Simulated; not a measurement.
# Which transitions make the dielectric constant of diamond?

Diamond (C) in the cubic space group Fd3̄m, with a = 3.567 Å. The response was computed with LDA, from independent transitions between the bands, on a mesh of 14 × 14 × 14 k-points, with Gaussian lines of 0.17 eV full width.

By the Kramers–Kronig relation, ε₂ at all energies fixes ε₁ at zero, which with the ions held still is ε∞.

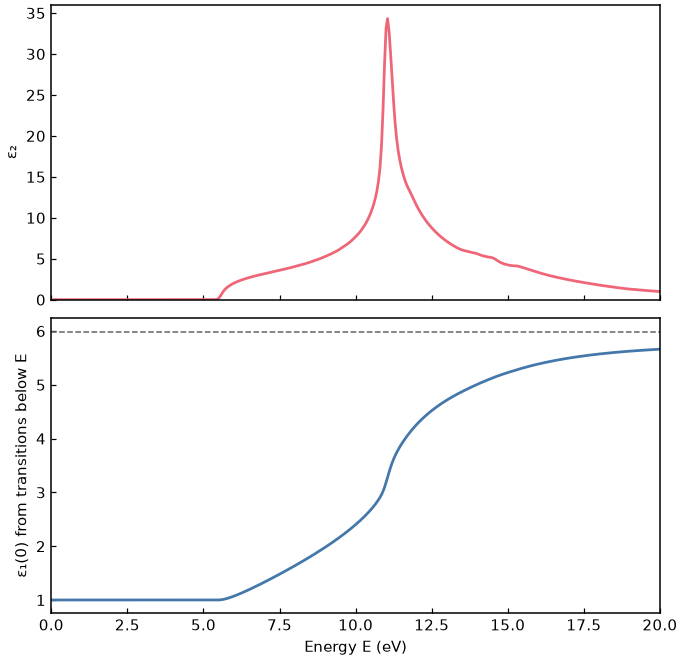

The lower curve adds up the transitions by ε₁(0) = 1 + (2/π) ∫ ε₂(E)/E dE, from zero to the energy on the axis. The dashed line marks where the run's own curve of ε₁ starts, 5.99. Half of what exceeds 1 is reached at 11.2 eV; transitions above 15 eV add 0.76. The integral ends at 5.66, so a small part comes from transitions beyond the plot. Weighted with E instead of 1/E, the same integral counts electrons: up to 20 eV it comes to 2.5 electrons an atom.

Local fields, left out here, as a rule lower ε∞. The attraction between electron and hole is left out; it would move strength to lower energies. LDA as a rule gives too small a gap, and with it too large a dielectric constant.

Run time: 1.9 s on 4 threads of Arm Neoverse V2, shared host (SCF and optical response, LDA, C, 2 atoms, k-mesh 11×11×11, cutoff 420 eV, dense mesh 14×14×14).
